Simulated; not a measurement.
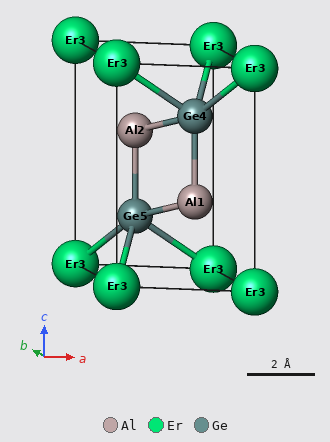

Fig. 1: The structure (ball-and-stick view of the cell of the calculation, seen slightly off an axis; atoms are numbered from 1 in the order of the input). An atom can appear more than once, as a periodic image.

## Single-point calculation, with input and output: ErAl₂Ge₂

ErAl₂Ge₂ (P-3m1, 5 atoms in the cell), computed with DFT, PBE, plane waves, PAW, no spin polarisation.

The structure derives from a Materials Project entry. Figures and captions count atoms from 1; the log counts them from 0 in places.

### Input file
```yaml
crystal:
  lattice:
    - [4.249052419874, 2.886746685316e-11, 0.0]
    - [-2.124526209962, 3.679787337608, 0.0]
    - [0.0, 0.0, 6.7990279866]
  atoms:
    - { symbol: Al, position: [0.6666666666667, 0.3333333333333, 0.3612950511] }
    - { symbol: Al, position: [0.3333333333333, 0.6666666666667, 0.6387049489] }
    - { symbol: Er, position: [0.0, 0.0, 0.0] }
    - { symbol: Ge, position: [0.6666666666667, 0.3333333333333, 0.7444373228] }
    - { symbol: Ge, position: [0.3333333333333, 0.6666666666667, 0.2555626772] }
basis:
  ecutwfc: 420
  ecutrho_ratio: 4
kpoints:
  mp_grid: { grid: [8, 8, 4] }
hamiltonian:
  xc: pbe
scf:
  occupations: { method: gaussian, width: 0.05 }
  mixing: { preconditioner: resta }
output:
  forces: true
  stress: true
  write_density: true
  write_potential: true
  elf: true
  volumetric_format: npy
```

Machine: 4 threads of Arm Neoverse V2, 24 GiB of memory available, shared host.

Launch command:
```bash
dft run input.yaml --threads 4 --pin off --max-ram 7168MiB --backend cpu --events-out ev --progress --plain --runs-dir out
```

### Log
```
Engine: dft, aarch64-unknown-linux-gnu
Pseudopotentials: kind: paw
Pseudopotential: Al, paw, valence charge 3, recommended cutoff 420 eV (normal), Al.paw
Pseudopotential: Er, paw, valence charge 22, recommended cutoff 420 eV (normal), Er.paw
Pseudopotential: Ge, paw, valence charge 14, recommended cutoff 420 eV (normal), Ge.paw
Functional definition: PBE
  parameter kappa = 0.804
  parameter beta = 0.06672455060314922
  exchange = pbe_x(kappa = kappa, mu = beta*pi^2/3)
  correlation = pbe_c(beta = beta)
Crystal: 5 atoms, lattice volume = 106.307 Å³
Basis set: ecut = 420 eV, 2069 PW (Γ), exchange–correlation on 60×60×96 points (8 copies of the dense FFT grid, shifted against one another)
Bands: 34, of which v1, the nominal top of the filled ones, is band 28 counted from 1 (27 counted from 0)
Symmetry: 12 space group operations
Space group: P-3m1 (ITA 164), of the structure as read, at distance tolerance 4.7e-5 Å
k-points: 35 of 256
Non-local potential: Al, projectors of the file, l = 0: 2, l = 1: 2, l = 2: 1
Non-local potential: Er, projectors of the file, l = 0: 3, l = 1: 2, l = 2: 2, l = 3: 3
Non-local potential: Ge, projectors of the file, l = 0: 2, l = 1: 2, l = 2: 3, l = 3: 1
PAW form: soft (Blöchl's): semilocal exchange-correlation on the pseudo side does not see the compensation charge
PAW one-centre angular grid: Al, 110 points (default); XC on 64 Gauss nodes
PAW one-centre angular grid: Er, 590 points (default); XC on 64 Gauss nodes
PAW one-centre angular grid: Ge, 590 points (default); XC on 64 Gauss nodes
Initial density: superposition of atomic densities (neutral atoms: chi_scale 0, normalization atom), corrected by the library's trained network
Initial wavefunctions: pseudopotential atomic-orbital guess
Functional: x = pbe(κ = 0.804, μ = 0.2195149727645171), c = pbe(β = 0.06672455060314922)
SCF iter   1: F=—  HF=-21752.880840 eV  |F-HF|=—  |Δ(HF+E_count)|=         —  Δρ=1.73e-2  dr2=3.70e-1  ethr=1.77e-3  ⟨swp⟩=6.9  Hψ=5228  notcnv=0
preconditioner: resta → none: no Penn estimate of ε∞ (the spectrum reads as a metal's), so the residual is mixed unfiltered; type scf.mixing.eps_inf to filter at a value of your own  [metal: Δε(μ)=0.006 eV  Ē_g=14.676 eV  σ=0.050 eV  W_gap=0.07  ℏωp=26.5 eV]
SCF iter   2: F=—  HF=-21756.628921 eV  |F-HF|=—  |Δ(HF+E_count)|=    3.75e0  Δρ=3.81e-1  dr2=1.70e2  ethr=6.61e-4  ⟨swp⟩=5.1  Hψ=3133  notcnv=0  defer=32  recentre
SCF iter   3: F=—  HF=-21752.874243 eV  |F-HF|=—  |Δ(HF+E_count)|=    3.75e0  Δρ=1.10e-2  dr2=1.39e-1  ethr=6.61e-4  ⟨swp⟩=4.0  Hψ=3033  notcnv=0  defer=1
SCF iter   4: F=—  HF=-21752.868803 eV  |F-HF|=—  |Δ(HF+E_count)|=   5.44e-3  Δρ=8.08e-3  dr2=4.07e-2  ethr=2.48e-4  ⟨swp⟩=1.9  Hψ=1586  notcnv=0  defer=3
SCF iter   5: F=—  HF=-21752.868090 eV  |F-HF|=—  |Δ(HF+E_count)|=   7.14e-4  Δρ=7.69e-3  dr2=2.68e-2  ethr=7.27e-5  ⟨swp⟩=1.3  Hψ=1168  notcnv=0  defer=3
SCF iter   6: F=—  HF=-21752.866206 eV  |F-HF|=—  |Δ(HF+E_count)|=   1.88e-3  Δρ=1.91e-3  dr2=1.87e-3  ethr=4.78e-5  ⟨swp⟩=1.3  Hψ=1201  notcnv=0  defer=3
SCF iter   7: F=—  HF=-21752.867011 eV  |F-HF|=—  |Δ(HF+E_count)|=   8.05e-4  Δρ=4.19e-3  dr2=1.93e-2  ethr=3.34e-6  ⟨swp⟩=2.2  Hψ=1892  notcnv=0  defer=3
SCF iter   8: F=—  HF=-21752.866414 eV  |F-HF|=—  |Δ(HF+E_count)|=   5.97e-4  Δρ=1.39e-3  dr2=2.54e-3  ethr=3.34e-6  ⟨swp⟩=2.0  Hψ=1814  notcnv=0  defer=3
SCF iter   9: F=—  HF=-21752.866556 eV  |F-HF|=—  |Δ(HF+E_count)|=   1.42e-4  Δρ=2.13e-3  dr2=5.46e-3  ethr=3.34e-6  ⟨swp⟩=1.0  Hψ=1158  notcnv=0  defer=3
SCF iter  10: F=—  HF=-21752.866272 eV  |F-HF|=—  |Δ(HF+E_count)|=   2.84e-4  Δρ=6.87e-4  dr2=3.95e-4  ethr=3.34e-6  ⟨swp⟩=2.0  Hψ=1368  notcnv=0  defer=3
SCF iter  11: F=—  HF=-21752.866242 eV  |F-HF|=—  |Δ(HF+E_count)|=   3.00e-5  Δρ=2.82e-4  dr2=3.11e-5  ethr=7.06e-7  ⟨swp⟩=1.0  Hψ=1158  notcnv=0  defer=3
SCF iter  12: F=—  HF=-21752.866214 eV  |F-HF|=—  |Δ(HF+E_count)|=   2.79e-5  Δρ=1.70e-4  dr2=1.22e-5  ethr=5.56e-8  ⟨swp⟩=1.4  Hψ=1243  notcnv=0  defer=3
SCF iter  13: F=—  HF=-21752.866210 eV  |F-HF|=—  |Δ(HF+E_count)|=   3.90e-6  Δρ=8.04e-5  dr2=2.74e-6  ethr=2.18e-8  ⟨swp⟩=1.1  Hψ=1160  notcnv=0  defer=3
SCF iter  14: F=—  HF=-21752.866209 eV  |F-HF|=—  |Δ(HF+E_count)|=   5.01e-7  Δρ=1.80e-4  dr2=1.26e-5  ethr=4.90e-9  ⟨swp⟩=2.0  Hψ=1408  notcnv=0  defer=3  recentre
SCF iter  15: F=—  HF=-21752.866210 eV  |F-HF|=—  |Δ(HF+E_count)|=   5.73e-7  Δρ=2.23e-4  dr2=1.53e-5  ethr=4.90e-9  ⟨swp⟩=1.2  Hψ=1165  notcnv=0  defer=3
SCF iter  16: F=—  HF=-21752.866208 eV  |F-HF|=—  |Δ(HF+E_count)|=   1.61e-6  Δρ=5.05e-5  dr2=8.19e-7  ethr=4.90e-9  ⟨swp⟩=1.0  Hψ=1159  notcnv=0  defer=3
SCF iter  17: F=—  HF=-21752.866208 eV  |F-HF|=—  |Δ(HF+E_count)|=   2.90e-8  Δρ=1.47e-5  dr2=1.49e-7  ethr=1.46e-9  ⟨swp⟩=1.3  Hψ=1183  notcnv=0  defer=3
SCF iter  18: F=—  HF=-21752.866208 eV  |F-HF|=—  |Δ(HF+E_count)|=   2.83e-9  Δρ=9.28e-6  dr2=4.69e-8  ethr=1.79e-10  ⟨swp⟩=14.5  Hψ=10189  notcnv=0
SCF iter  19: F=—  HF=-21752.866208 eV  |F-HF|=—  |Δ(HF+E_count)|=   1.71e-8  Δρ=1.42e-5  dr2=2.11e-7  ethr=8.38e-11  ⟨swp⟩=9.1  Hψ=8440  notcnv=0  recentre
SCF iter  20: F=-21752.866208 eV  HF=-21752.866208 eV  |F-HF|=6.55e-8  |Δ(HF+E_count)|=   8.24e-9  Δρ=7.37e-6  dr2=4.36e-8  ethr=8.38e-11  ⟨swp⟩=7.9  Hψ=8673  notcnv=0
SCF 1 converged in 20 iterations: F = -21752.866208 eV  dr2 = 4.36e-8
  greatest PAW one-centre occupation: 0.998 electrons in one spin orbital (limit 2), on the Ge atom at site 4 (counted from 0), in its partial waves of l = 2
```

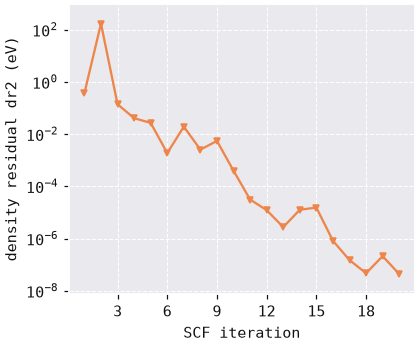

Fig. 2: Convergence of the self-consistent field: density residual dr2 against the SCF iteration. The residual falls unevenly and jumps up by a factor of two or more 5 times on the way down.

```
SCF converged after 20 iterations
Free energy (F): -21752.866208 eV
Harris-Foulkes:  -21752.866208 eV  (|F-HF|=6.55e-8)
Internal energy: -21752.806124 eV  (E = F + TS)
E sigma→0 (E₀):  -21752.836166 eV
Entropy (-TS):   -0.060084 eV (-12.017 meV/atom)
Fermi energy:    9.687414 eV
--- Per-component energies (eV) ---
  E_band       = -244.330527
  E_kinetic    = 643.358782
  E_local      = -10601.933735  (includes V_loc(G=0)·N_el)
  E_nonlocal   = 1545.675260
  E_hartree    = 4682.201050
  E_xc         = -424.545955
  E_vxc        = -413.721320  (∫ρ·V_xc dr)
  E_paw        = -12112.168695  (= ΣΔE_a)
  E_vpaw       = -782.131520  (= ΣTr[D̂ρ^β])
  E_aug_tail   = 0.000609  (compensation charges beyond the density's cutoff)
  E_ewald      = -5485.393440
  E_smearing   = -0.060084  (= −TS)
  E_closure    = 0.000000  (closes the sum)
  Σ components = -21752.866208   (vs F -21752.866208, Δ=0.00e0)
--- Forces (eV/Å), atoms counted from 1 ---
  atom   1  Al     0.00000000     0.00000000    -0.02151275
  atom   2  Al    -0.00000000    -0.00000000     0.02151275
  atom   3  Er     0.00000000     0.00000000     0.00000000
  atom   4  Ge     0.00000000     0.00000000     0.14474036
  atom   5  Ge     0.00000000    -0.00000000    -0.14474036
  max |Σ_I F_I| component: 1.39e-17 eV/Å
--- Stress (GPa, compression-positive) ---
       -0.439034       0.000000      -0.000000
        0.000000      -0.439034       0.000000
       -0.000000       0.000000       0.701037
  P = ⅓ Tr σ = -0.0590 GPa (-0.590 kbar)
--- Band table (eV; the first three rows and the last of 35) ---
  k-point 0: bands = ["-38.2806", "-14.3864", "-14.3864", "-14.3781", "-14.3781", "-14.3662", "-14.3648", "-14.3523", "-14.3523", "-14.3509", "-14.3509", "-12.7470", "-12.6369", "-12.6369", "-1.4394", "0.7169", "4.2324", "7.8636", "7.8636", "9.1225", "9.1886", "9.1886", "9.3761", "9.5977", "9.5977", "9.6617", "9.7108", "10.2473", "10.2473", "10.9112", "11.3511", "11.5785", "11.5785", "11.6052"]
  k-point 1: bands = ["-38.2806", "-14.3877", "-14.3877", "-14.3769", "-14.3769", "-14.3662", "-14.3648", "-14.3521", "-14.3521", "-14.3509", "-14.3509", "-12.7474", "-12.6369", "-12.6369", "-1.2848", "0.3106", "4.9606", "8.0146", "8.0146", "8.5726", "9.0136", "9.0136", "9.2408", "9.6027", "9.6027", "9.6617", "9.6662", "9.9057", "9.9057", "9.9471", "11.2997", "11.3959", "11.3959", "12.6881"]
  k-point 2: bands = ["-38.2806", "-14.3887", "-14.3887", "-14.3760", "-14.3760", "-14.3661", "-14.3647", "-14.3520", "-14.3520", "-14.3510", "-14.3510", "-12.7478", "-12.6369", "-12.6369", "-1.0466", "-0.1292", "6.1891", "7.1202", "8.3198", "8.3198", "8.6342", "8.6342", "9.4697", "9.6071", "9.6071", "9.6188", "9.6617", "9.6780", "9.7393", "9.7393", "11.1844", "11.1844", "11.1889", "13.6282"]
  k-point 34: bands = ["-38.2778", "-14.3874", "-14.3818", "-14.3793", "-14.3743", "-14.3623", "-14.3620", "-14.3535", "-14.3529", "-14.3514", "-14.3507", "-12.7326", "-12.7080", "-12.6993", "0.6124", "1.0001", "3.9687", "4.1423", "5.7093", "6.4872", "7.7171", "8.2166", "9.5820", "9.5897", "9.6086", "9.6210", "9.6384", "9.6589", "9.6674", "10.9736", "11.2041", "12.6632", "13.3561", "13.6285"]
```

### File v_z.tsv
```
# z_ang	v_es[eV]	v_tot[eV]
# format = dft-planar-average/11
# xc	pbe
# density_cutoff_ev	1680
# datasets	Al=:simpson_from_first_knot:soft	Er=:simpson_from_first_knot:soft	Ge=:simpson_from_first_knot:soft
# lattice	4.249052420	0.000000000	0.000000000
# lattice	-2.124526210	3.679787338	0.000000000
# lattice	0.000000000	0.000000000	6.799027987
# sites	5
# site	13	2.124526210	1.226595779	2.456455164
# site	13	-0.000000000	2.453191558	4.342572823
# site	68	0.000000000	0.000000000	0.000000000
# site	32	2.124526210	1.226595779	5.061450192
# site	32	-0.000000000	2.453191558	1.737577795
0.000000	9.510930e-1	-9.454455e0
0.141646	1.187350e0	-9.176723e0
0.283293	1.874024e0	-8.361029e0
0.424939	2.945788e0	-7.074118e0
0.566586	4.265569e0	-5.495299e0
0.708232	5.606691e0	-3.931331e0
0.849878	6.553245e0	-2.864305e0
0.991525	6.729362e0	-2.689290e0
1.133171	6.238534e0	-3.342364e0
1.274818	5.432608e0	-4.470606e0
1.416464	4.491509e0	-5.775587e0
1.558111	3.468052e0	-7.090059e0
1.699757	2.515551e0	-8.189868e0
1.841403	1.916347e0	-8.859762e0
1.983050	1.888984e0	-8.941087e0
2.124696	2.405385e0	-8.363955e0
2.266343	3.284194e0	-7.250735e0
2.407989	4.373189e0	-5.830117e0
2.549635	5.514821e0	-4.321308e0
2.691282	6.445104e0	-2.958595e0
2.832928	7.091152e0	-1.851791e0
2.974575	7.670856e0	-8.281997e-1
3.116221	8.309182e0	8.218143e-2
3.257868	8.904062e0	7.440405e-1
3.399514	9.162693e0	1.017142e0
3.541160	8.904062e0	7.440405e-1
3.682807	8.309182e0	8.218143e-2
3.824453	7.670856e0	-8.281997e-1
3.966100	7.091152e0	-1.851791e0
4.107746	6.445104e0	-2.958595e0
4.249392	5.514821e0	-4.321308e0
4.391039	4.373189e0	-5.830117e0
4.532685	3.284194e0	-7.250735e0
4.674332	2.405385e0	-8.363955e0
4.815978	1.888984e0	-8.941087e0
4.957625	1.916347e0	-8.859762e0
5.099271	2.515551e0	-8.189868e0
5.240917	3.468052e0	-7.090059e0
5.382564	4.491509e0	-5.775587e0
5.524210	5.432608e0	-4.470606e0
5.665857	6.238534e0	-3.342364e0
5.807503	6.729362e0	-2.689290e0
5.949149	6.553245e0	-2.864305e0
6.090796	5.606691e0	-3.931331e0
6.232442	4.265569e0	-5.495299e0
6.374089	2.945788e0	-7.074118e0
6.515735	1.874024e0	-8.361029e0
6.657382	1.187350e0	-9.176723e0
```

### Key numbers

- outcome: converged
- space group (tolerance 0.01 Å): P-3m1 (164)
- electrons treated: 56
- free energy: −21752.8662 eV
- Fermi energy: 9.687 eV
- pressure: −0.06 GPa
- largest force (length of the vector): 0.145 eV/Å
- wall time: 4.7 s (CPU time 18 s)
- peak memory: 0.49 GiB

Settings chosen away from the usual ones: magnetization = null, scf.mixing.preconditioner = "resta". These settings are looser than, or depart from, a standard set-up, so the numbers are not reference values for this system. The f shell of Er is treated without spin polarisation, U or localised f states, so volume, moduli and energies can differ much from those of the real material.
